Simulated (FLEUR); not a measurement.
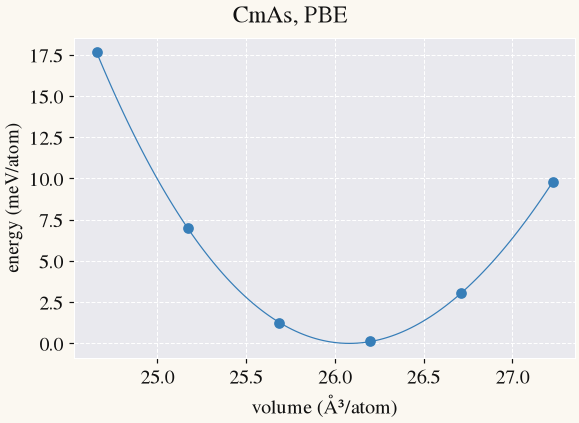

Calculation (FLEUR MaX-R8.1 (later development tree)): all-electron LAPW DFT, collinear spins; energies at scaled volumes of the given cell, shape and fractions fixed, counted from the fit's minimum, third-order Birch-Murnaghan fit. Level: PBE, collinear spin, no spin-orbit coupling.

- k mesh: 8×8×8
- occupations: Fermi–Dirac
- smearing width: 0.05 eV
- potentials: all electron
- program settings: basis FLAPW, kmax 4.34 1/bohr

Cell as given: a = 4.173 Å, b = 4.173 Å, c = 4.173 Å, α = 60.00°, β = 60.00°, γ = 60.00°; 2 atoms.

Caption: Energy against volume for CmAs, space group Fm-3m (No. 225).

A third-order Birch–Murnaghan fit gives V0 = 26.08 Å³/atom, B0 = 66.7 GPa and B′ = 3.7. The energy is 17.65 meV/atom at volume 24.66 Å³/atom and 9.78 meV/atom at 27.23 Å³/atom; the lowest computed point is at volume 26.20 Å³/atom (0.15 meV/atom), and no other minimum shows.

Limits of the calculation: may lie on a higher state; spin-orbit coupling left out, heavy elements.
